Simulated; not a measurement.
**RuCp2 (C10H10Ru): single points with varied inputs**

How do the results and run time of RuCp2 (C10H10Ru) respond when the settings are drawn wide?

Computed with an electronic-structure code, Gaussian basis. Level: the settings change from run to run.

3 further runs of the same task are left out: 1 that didn't finish, 2 set aside as unsound or not needed.

**1. The relaxed structure**

An earlier PBE-D4/def2-SVP relaxation fixed the geometry. Ru takes a core potential in def2 sets; no spin-orbit term is included.

21 atoms, charge 0, spin multiplicity 1.

Atoms are counted from 1 here; the program's logs count them from 0.

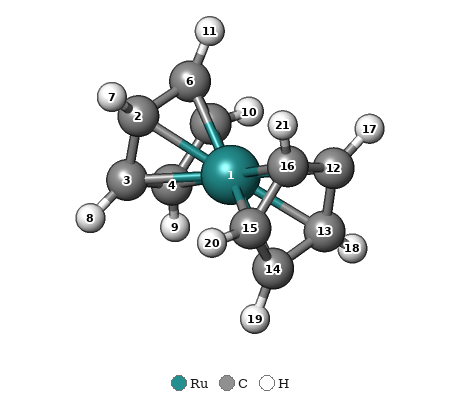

The geometry (ruthenium teal, carbon grey, hydrogen white); atoms are numbered from 1 in the order of the file.

**2. B3LYP5/def2-TZVP**

This run has multiplicity 3.

in.yaml reads:

```yaml
crystal:
  periodic: [false, false, false]
  atoms:
    - {symbol: Ru, position_ang: [0.000182, -0.000075, -0.000013]}
    - {symbol: C, position_ang: [0.692287, -1.003730, 1.807895]}
    - {symbol: C, position_ang: [-0.748988, -0.980933, 1.797483]}
    - {symbol: C, position_ang: [-1.172676, 0.396887, 1.794697]}
    - {symbol: C, position_ang: [0.006755, 1.225615, 1.803361]}
    - {symbol: C, position_ang: [1.159364, 0.359978, 1.811491]}
    - {symbol: H, position_ang: [1.322823, -1.901220, 1.823604]}
    - {symbol: H, position_ang: [-1.407711, -1.858064, 1.803896]}
    - {symbol: H, position_ang: [-2.210460, 0.752282, 1.798639]}
    - {symbol: H, position_ang: [0.024029, 2.322373, 1.815043]}
    - {symbol: H, position_ang: [2.207693, 0.682409, 1.830417]}
    - {symbol: C, position_ang: [0.791641, 0.947398, -1.797384]}
    - {symbol: C, position_ang: [-0.647210, 1.033987, -1.807147]}
    - {symbol: C, position_ang: [-1.174178, -0.307745, -1.811171]}
    - {symbol: C, position_ang: [-0.061010, -1.223549, -1.803872]}
    - {symbol: C, position_ang: [1.153929, -0.447827, -1.795330]}
    - {symbol: H, position_ang: [1.488634, 1.794434, -1.803749]}
    - {symbol: H, position_ang: [-1.237542, 1.958431, -1.822261]}
    - {symbol: H, position_ang: [-2.235785, -0.583352, -1.829839]}
    - {symbol: H, position_ang: [-0.126739, -2.318467, -1.815951]}
    - {symbol: H, position_ang: [2.174960, -0.848814, -1.799799]}
basis:
  gaussian: {orbitals: def2-TZVP}
magnetization: {spin_polarized: true, initial_magnetization: 2}
hamiltonian: {xc: {name: B3LYP5}}
scf: {omitted_lower_state_checks: [starts]}
output: {forces: true}
```

Run with:

```sh
> dft run in.yaml --threads 4 --pin off --events-out ev --progress --plain --max-ram 9574MiB
```

The program printed:

```text
Functional definition: B3LYP5
  name "B3LYP5"
  cite "Stephens, Devlin, Chabalowski & Frisch, J. Phys. Chem. 98, 11623 (1994) doi:10.1021/j100096a001"
  cite "Becke, Phys. Rev. A 38, 3098 (1988) doi:10.1103/PhysRevA.38.3098"
  cite "Lee, Yang & Parr, Phys. Rev. B 37, 785 (1988) doi:10.1103/PhysRevB.37.785"
  cite "Vosko, Wilk & Nusair, Can. J. Phys. 58, 1200 (1980) doi:10.1139/p80-159"
  parameter a0 = 0.2
  parameter ax = 0.72
  parameter ac = 0.81
  exchange = (1 - a0 - ax)*slater_x + ax*b88_x + a0*exact_x
  correlation = (1 - ac)*vwn5_c + ac*lyp_c
these checks for a lower state are left out or cut short: starts
2618 factors; their error is unknown
mean field evaluation 1: about -13088.1469 eV, gradient 6.5e1 eV
mean field evaluation 2: about -13053.5484 eV, gradient 1.1e2 eV
mean field evaluation 4: about -13108.3892 eV, gradient 1.6e1 eV
mean field evaluation 8: about -13109.3554 eV, gradient 4.2e-1 eV
mean field evaluation 16: about -13109.3893 eV, gradient 9.6e-2 eV
mean field evaluation 32: about -13109.3547 eV, gradient 6.0e-4 eV
mean field evaluation 64: about -13109.3547 eV, gradient 6.6e-6 eV
mean field -13109.35465599 eV, -481.7598977679 hartree, gradient 3.6e-10 eV, S^2 2.010823; 0 other end points of the search recorded, 0 dependent functions left out
the calculation of the forces begins
reference -13109.35500690 eV, -481.7599106637 hartree; 44, 42 occupied and 366, 368 virtual orbitals, 2618 factors
Total energy: -13109.35500690 eV, -481.7599106637 hartree
Atom 0 at     0.000182    -0.000075    -0.000013 Å, force     0.046682    -0.001541     0.000809 eV/Å
Atom 1 at     0.692287    -1.003730     1.807895 Å, force    -0.352869    -0.605394     1.064210 eV/Å
Atom 2 at    -0.748988    -0.980933     1.797483 Å, force     0.284291    -0.593788     1.196824 eV/Å
Atom 3 at    -1.172676     0.396887     1.794697 Å, force    -0.047466     0.507237     0.192177 eV/Å
Atom 4 at     0.006755     1.225615     1.803361 Å, force     0.017126     0.295826     2.040948 eV/Å
Atom 5 at     1.159364     0.359978     1.811491 Å, force     0.047279     0.580150     0.228328 eV/Å
Atom 6 at     1.322823    -1.901220     1.823604 Å, force    -0.336600     0.547137    -0.021399 eV/Å
Atom 7 at    -1.407711    -1.858064     1.803896 Å, force     0.353239     0.535220    -0.020494 eV/Å
Atom 8 at    -2.210460     0.752282     1.798639 Å, force     0.608023    -0.222131     0.003723 eV/Å
Atom 9 at     0.024029     2.322373     1.815043 Å, force    -0.012855    -0.631269    -0.052465 eV/Å
Atom 10 at     2.207693     0.682409     1.830417 Å, force    -0.613817    -0.205519    -0.005096 eV/Å
Atom 11 at     0.791641     0.947398    -1.797384 Å, force    -0.282316     0.624108    -1.099559 eV/Å
Atom 12 at    -0.647210     1.033987    -1.807147 Å, force     0.353603     0.575083    -1.161594 eV/Å
Atom 13 at    -1.174178    -0.307745    -1.811171 Å, force    -0.080454    -0.521044    -0.201257 eV/Å
Atom 14 at    -0.061010    -1.223549    -1.803872 Å, force     0.009039    -0.296128    -2.042766 eV/Å
Atom 15 at     1.153929    -0.447827    -1.795330 Å, force     0.010527    -0.564828    -0.218091 eV/Å
Atom 16 at     1.488634     1.794434    -1.803749 Å, force    -0.377319    -0.519739     0.017333 eV/Å
Atom 17 at    -1.237542     1.958431    -1.822261 Å, force     0.312312    -0.560208     0.024140 eV/Å
Atom 18 at    -2.235785    -0.583352    -1.829839 Å, force     0.622955     0.175865     0.004910 eV/Å
Atom 19 at    -0.126739    -2.318467    -1.815951 Å, force     0.035469     0.630325     0.052700 eV/Å
Atom 20 at     2.174960    -0.848814    -1.799799 Å, force    -0.596848     0.250638    -0.003380 eV/Å
Dipole moment:    -0.000429    -0.000048    -0.000013 e Å
Checks for a lower state left out: starts
```

It took 5.3 min on 4 threads of Intel Xeon Platinum 8488C, shared host; peak memory 4.4 GiB.

Largest force 2.064 eV/Å, dipole 0.00 D, ⟨S²⟩ 2.011.

**3. PBE/def2-TZVP**

Options: coordinates scaled by 0.92, D3(BJ) dispersion.

in.yaml reads:

```yaml
crystal:
  periodic: [false, false, false]
  atoms:
    - {symbol: Ru, position_ang: [0.000167, -0.000069, -0.000012]}
    - {symbol: C, position_ang: [0.636904, -0.923431, 1.663263]}
    - {symbol: C, position_ang: [-0.689069, -0.902459, 1.653685]}
    - {symbol: C, position_ang: [-1.078862, 0.365136, 1.651121]}
    - {symbol: C, position_ang: [0.006215, 1.127566, 1.659092]}
    - {symbol: C, position_ang: [1.066615, 0.331180, 1.666571]}
    - {symbol: H, position_ang: [1.216997, -1.749122, 1.677716]}
    - {symbol: H, position_ang: [-1.295094, -1.709418, 1.659584]}
    - {symbol: H, position_ang: [-2.033623, 0.692100, 1.654748]}
    - {symbol: H, position_ang: [0.022106, 2.136583, 1.669839]}
    - {symbol: H, position_ang: [2.031077, 0.627816, 1.683984]}
    - {symbol: C, position_ang: [0.728310, 0.871606, -1.653593]}
    - {symbol: C, position_ang: [-0.595433, 0.951268, -1.662575]}
    - {symbol: C, position_ang: [-1.080243, -0.283125, -1.666278]}
    - {symbol: C, position_ang: [-0.056129, -1.125665, -1.659562]}
    - {symbol: C, position_ang: [1.061615, -0.412001, -1.651704]}
    - {symbol: H, position_ang: [1.369543, 1.650879, -1.659449]}
    - {symbol: H, position_ang: [-1.138539, 1.801756, -1.676480]}
    - {symbol: H, position_ang: [-2.056922, -0.536684, -1.683452]}
    - {symbol: H, position_ang: [-0.116600, -2.132989, -1.670675]}
    - {symbol: H, position_ang: [2.000963, -0.780908, -1.655815]}
basis:
  gaussian: {orbitals: def2-TZVP}
hamiltonian: {xc: {name: PBE}, dispersion: d3bj}
scf: {omitted_lower_state_checks: [starts]}
output: {forces: true}
```

The command is unchanged.

The program printed:

```text
Functional definition: PBE
  name "PBE"
  cite "Perdew, Burke & Ernzerhof, Phys. Rev. Lett. 77, 3865 (1996) doi:10.1103/PhysRevLett.77.3865"
  parent pbe
  parameter kappa = 0.804
  parameter beta = 0.06672455060314922
  exchange = pbe_x(kappa = kappa, mu = beta*pi^2/3)
  correlation = pbe_c(beta = beta)
these checks for a lower state are left out or cut short: starts
2594 factors; their error is unknown
mean field evaluation 1: about -13063.0421 eV, gradient 1.3e2 eV
mean field evaluation 2: about -12958.1164 eV, gradient 2.5e2 eV
mean field evaluation 4: about -13095.4327 eV, gradient 6.5e1 eV
mean field evaluation 8: about -13102.6645 eV, gradient 3.7e-1 eV
mean field evaluation 16: about -13102.5755 eV, gradient 1.3e-3 eV
mean field -13102.57546625 eV, -481.5107671400 hartree, gradient 1.5e-5 eV, S^2 0.000000; 0 other end points of the search recorded, 0 dependent functions left out
the calculation of the forces begins
reference -13102.57552470 eV, -481.5107692880 hartree; 43, 43 occupied and 367, 367 virtual orbitals, 2594 factors
Total energy: -13103.33621085 eV, -481.5387239885 hartree
Atom 0 at     0.000167    -0.000069    -0.000012 Å, force     0.003706     0.000059     0.001264 eV/Å
Atom 1 at     0.636904    -0.923431     1.663263 Å, force     2.654575    -3.790380     1.630384 eV/Å
Atom 2 at    -0.689069    -0.902459     1.653685 Å, force    -2.791735    -3.707159     1.592705 eV/Å
Atom 3 at    -1.078862     0.365136     1.651121 Å, force    -4.396118     1.498747     1.582646 eV/Å
Atom 4 at     0.006215     1.127566     1.659092 Å, force     0.058710     4.632412     1.614381 eV/Å
Atom 5 at     1.066615     0.331180     1.666571 Å, force     4.416123     1.364499     1.644214 eV/Å
Atom 6 at     1.216997    -1.749122     1.677716 Å, force     1.950788    -2.776578     0.084110 eV/Å
Atom 7 at    -1.295094    -1.709418     1.659584 Å, force    -2.037839    -2.713964     0.055380 eV/Å
Atom 8 at    -2.033623     0.692100     1.654748 Å, force    -3.211051     1.099140     0.047558 eV/Å
Atom 9 at     0.022106     2.136583     1.669839 Å, force     0.052626     3.393183     0.071360 eV/Å
Atom 10 at     2.031077     0.627816     1.683984 Å, force     3.242997     0.997858     0.094047 eV/Å
Atom 11 at     0.728310     0.871606    -1.653593 Å, force     2.957161     3.576943    -1.591194 eV/Å
Atom 12 at    -0.595433     0.951268    -1.662575 Å, force    -2.480990     3.906559    -1.629696 eV/Å
Atom 13 at    -1.080243    -0.283125    -1.666278 Å, force    -4.474751    -1.161301    -1.645046 eV/Å
Atom 14 at    -0.056129    -1.125665    -1.659562 Å, force    -0.269709    -4.624795    -1.616311 eV/Å
Atom 15 at     1.061615    -0.412001    -1.651704 Å, force     4.322744    -1.695741    -1.583358 eV/Å
Atom 16 at     1.369543     1.650879    -1.659449 Å, force     2.156759     2.620633    -0.055017 eV/Å
Atom 17 at    -1.138539     1.801756    -1.676480 Å, force    -1.824756     2.860842    -0.082098 eV/Å
Atom 18 at    -2.056922    -0.536684    -1.683452 Å, force    -3.284146    -0.852448    -0.093160 eV/Å
Atom 19 at    -0.116600    -2.132989    -1.670675 Å, force    -0.204030    -3.387442    -0.072823 eV/Å
Atom 20 at     2.000963    -0.780908    -1.655815 Å, force     3.158935    -1.241065    -0.049347 eV/Å
Dipole moment:    -0.000100     0.000058     0.000010 e Å
Checks for a lower state left out: starts
```

Run time: 8.5 s. Hardware: 4 threads of Intel Xeon Platinum 8488C, shared host; peak memory 1.1 GiB.

Largest force 4.907 eV/Å, dipole 0.00 D.

**4. CAM-B3LYP/def2-mTZVPP**

Options: atoms shaken by 0.15 Å, a grid of angular degree 11.

in.yaml reads:

```yaml
crystal:
  periodic: [false, false, false]
  atoms:
    - {symbol: Ru, position_ang: [-0.062969, -0.054783, -0.021085]}
    - {symbol: C, position_ang: [0.629324, -0.914270, 1.769166]}
    - {symbol: C, position_ang: [-0.507255, -0.743296, 1.688555]}
    - {symbol: C, position_ang: [-1.184124, 0.523888, 1.747294]}
    - {symbol: C, position_ang: [-0.113549, 1.363730, 1.691309]}
    - {symbol: C, position_ang: [1.106777, 0.576354, 1.900819]}
    - {symbol: H, position_ang: [1.437477, -2.096776, 1.928655]}
    - {symbol: H, position_ang: [-1.477808, -1.750189, 2.046465]}
    - {symbol: H, position_ang: [-2.093548, 1.082507, 1.457243]}
    - {symbol: H, position_ang: [-0.038978, 2.466401, 1.885296]}
    - {symbol: H, position_ang: [2.387218, 0.645176, 2.015326]}
    - {symbol: C, position_ang: [0.733804, 0.730482, -1.900174]}
    - {symbol: C, position_ang: [-0.682421, 1.061182, -1.756713]}
    - {symbol: C, position_ang: [-1.351489, -0.319386, -1.875277]}
    - {symbol: C, position_ang: [0.143128, -1.298672, -1.873646]}
    - {symbol: C, position_ang: [1.091248, -0.593731, -1.795538]}
    - {symbol: H, position_ang: [1.646961, 1.813863, -1.696042]}
    - {symbol: H, position_ang: [-1.127685, 2.067266, -2.066053]}
    - {symbol: H, position_ang: [-2.377834, -0.898984, -2.105086]}
    - {symbol: H, position_ang: [-0.044960, -2.205879, -2.031277]}
    - {symbol: H, position_ang: [2.150389, -1.085174, -1.959654]}
basis:
  gaussian: {orbitals: def2-mTZVPP, final_grid: {core_spheres: 5, valence_spheres: 4, degree: 11}}
hamiltonian: {xc: {name: CAM-B3LYP}}
scf: {omitted_lower_state_checks: [starts]}
```

The command is unchanged.

The program printed:

```text
Functional definition: CAM-B3LYP
  name "CAM-B3LYP"
  cite "Yanai, Tew & Handy, Chem. Phys. Lett. 393, 51 (2004) doi:10.1016/j.cplett.2004.06.011"
  cite "Iikura, Tsuneda, Yanai & Hirao, J. Chem. Phys. 115, 3540 (2001) doi:10.1063/1.1383587"
  cite "Becke, Phys. Rev. A 38, 3098 (1988) doi:10.1103/PhysRevA.38.3098"
  cite "Lee, Yang & Parr, Phys. Rev. B 37, 785 (1988) doi:10.1103/PhysRevB.37.785"
  cite "Vosko, Wilk & Nusair, Can. J. Phys. 58, 1200 (1980) doi:10.1139/p80-159"
  parameter alpha = 0.19
  parameter beta = 0.46
  parameter omega = 0.33/bohr
  parameter ac = 0.81
  # Exact exchange under (alpha + beta erf(omega r))/r, Becke's under what is left of 1/r.
  exchange = (1 - alpha - beta)*b88_x + beta*b88_x_sr(omega) + alpha*exact_x + beta*exact_x_lr(omega)
  correlation = (1 - ac)*vwn5_c + ac*lyp_c
these checks for a lower state are left out or cut short: starts
2785 factors; their error is unknown
670 factors; integrals over basis functions are off by at most 8.9e-6 eV
mean field evaluation 1: about -13076.2861 eV, gradient 9.6e1 eV
mean field evaluation 2: about -13023.3145 eV, gradient 1.9e2 eV
mean field evaluation 4: about -13098.0588 eV, gradient 1.3e1 eV
mean field evaluation 8: about -13098.3093 eV, gradient 8.4e-1 eV
mean field evaluation 16: about -13098.2972 eV, gradient 3.5e-3 eV
mean field -13098.29722399 eV, -481.3535446368 hartree, gradient 4.1e-5 eV, S^2 0.000000; 0 other end points of the search recorded, 0 dependent functions left out
reference -13098.29733182 eV, -481.3535485994 hartree; 43, 43 occupied and 230, 230 virtual orbitals, 2785 factors
Total energy: -13098.29733182 eV, -481.3535485994 hartree
Checks for a lower state left out: starts
```

Run time: 6 s. Hardware: 4 threads of Intel Xeon Platinum 8488C, shared host; peak memory 1.2 GiB.

**5. The runs in one table**

```csv
level,charge,multiplicity,geometry,functions,energy (eV),time
B3LYP5/def2-TZVP,0,3,relaxed,410,-13109.355,5.3 min
PBE/def2-TZVP,0,1,scaled,410,-13103.336,8.5 s
CAM-B3LYP/def2-mTZVPP,0,1,shaken,273,-13098.297,6 s
```

**6. What came out**

| quantity | value |
| --- | --- |
| runs | 3 |
| quickest | CAM-B3LYP/def2-mTZVPP, 6 s |
| slowest | B3LYP5/def2-TZVP, 5.3 min |

**Reading.** The runs differ in state or geometry as well as level, so their energies can't be set against each other. B3LYP5/def2-TZVP took 53 times as long as CAM-B3LYP/def2-mTZVPP. The jobs differ in tasks and options as well as level.
